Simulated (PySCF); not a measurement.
**H2CO (formaldehyde): MP2/STO-3G**

Aim: the vertical ionisation energy of H2CO (formaldehyde) at MP2/STO-3G, from 2 runs. The job is set up through a Python script.

Program for the calculation: PySCF 2.14.0.

13 further runs of the same task are left out: 2 that didn't finish, 11 set aside as unsound or not needed.

**Experimental background.**

From NIST CCCBDB, for the gas: vertical ionisation energy 10.88 eV.

The results are compared with them further down.

## 1. The molecule

H2CO has 4 atoms, charge 0, and is taken as a singlet. As SMILES, `C=O`. Geometry: relaxed at PBE0-D4/def2-TZVP.

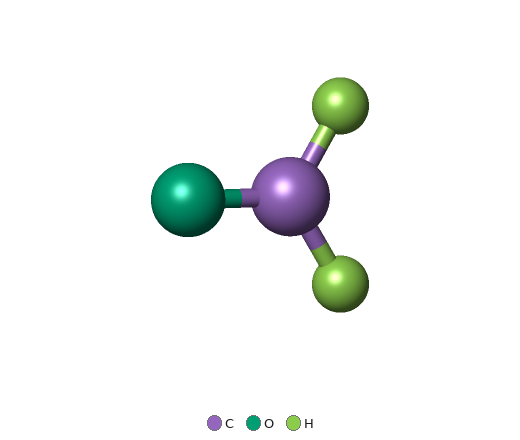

The structure, seen from a chosen angle (carbon purple, oxygen teal, hydrogen green).

## 2. A single-point energy at MP2/STO-3G

Contents of run.py:

```python
from pyscf import gto, mp

system = gto.Mole()
system.atom = [
    ('C', (-0.002800, -0.002200, -0.003300)),
    ('O', (0.692000, 0.544400, 0.801300)),
    ('H', (-0.544800, 0.559700, -0.790500)),
    ('H', (-0.144300, -1.101900, -0.007500)),
]
system.charge = 0
system.max_memory = 1860
system.basis = 'sto-3g'
system.verbose = 3
system.build()

mf = system.RHF()
mf.conv_tol = 1e-10
mf.kernel()
if not mf.converged:
    mf = mf.newton().run(mf.mo_coeff, mf.mo_occ)

pt = mp.MP2(mf, frozen=2).run()
e_tot = pt.e_tot
print('Final energy', e_tot)
```

Command:

```
$ OMP_NUM_THREADS=1 python run.py
```

What it wrote:

```text
converged SCF energy = -112.353177641695
E(RMP2) = -112.467612848148  E_corr = -0.114435206453007
E(SCS-RMP2) = -112.472987423252  E_corr = -0.11980978155715
Final energy -112.46761284814798
```

Run time: 0.6 s. Hardware: 1 thread of Intel Xeon Platinum 8488C (Sapphire Rapids), shared host; peak memory 0.12 GiB.

## 3. The doublet cation

Contents of start.xyz:

```xyz
4

C     -0.002800    -0.002200    -0.003300
O      0.692000     0.544400     0.801300
H     -0.544800     0.559700    -0.790500
H     -0.144300    -1.101900    -0.007500
```

Contents of calc.py:

```python
from pyscf import gto, mp

mol = gto.M(
    atom='start.xyz',
    max_memory=1860,
    verbose=3,
    charge=1,
    basis='sto-3g',
    spin=1,
)

mf = mol.UHF()
mf.conv_tol = 1e-10
mf.kernel()
if not mf.converged:
    mf = mf.newton().run(mf.mo_coeff, mf.mo_occ)

pt = mp.MP2(mf, frozen=2).run()
e_tot = pt.e_tot
print('Final energy', e_tot)
```

Command:

```
$ OMP_NUM_THREADS=1 python calc.py
```

What it wrote:

```text
converged SCF energy = -112.081109051489  <S^2> = 0.84293741  2S+1 = 2.0908729
E(UMP2) = -112.168983521565  E_corr = -0.0878744700762412
E(SCS-UMP2) = -112.171270437915  E_corr = -0.0901613864256966
Final energy -112.16898352156521
```

Wall time 0.62 s (1 thread of Intel Xeon Platinum 8488C (Sapphire Rapids), shared host); peak memory 0.12 GiB.

## 4. Summary of results

Level: MP2/STO-3G, 2 core orbitals frozen.

```
                                                                  quantity          value
                                                singlet H2CO: total energy  -112.46761 Eh
                        singlet H2CO: dipole moment (Hartree–Fock density)         1.50 D
                         singlet H2CO: HOMO energy (Hartree–Fock orbitals)       -9.58 eV
                         singlet H2CO: LUMO energy (Hartree–Fock orbitals)        7.91 eV
                       singlet H2CO: HOMO–LUMO gap (Hartree–Fock orbitals)       17.49 eV
                 singlet H2CO: correlation energy (2 core orbitals frozen)     -114.4 mEh
                                              doublet cation: total energy  -112.16898 Eh
doublet cation: HOMO energy (Hartree–Fock orbitals) (highest over α and β)      -23.51 eV
 doublet cation: LUMO energy (Hartree–Fock orbitals) (lowest over α and β)       -5.27 eV
               doublet cation: correlation energy (2 core orbitals frozen)      -87.9 mEh
                         doublet cation: ⟨S²⟩ of the reference determinant          0.843
                        vertical ionisation energy (to the doublet cation)       8.126 eV
```

**Reading.** Removing an electron at fixed nuclei costs 8.13 eV (187 kcal/mol). The measured vertical value is 10.88 eV (NIST CCCBDB): this level is 2.75 eV (25 %) too low. In a minimal basis such a difference can be off by several eV, whatever the method.
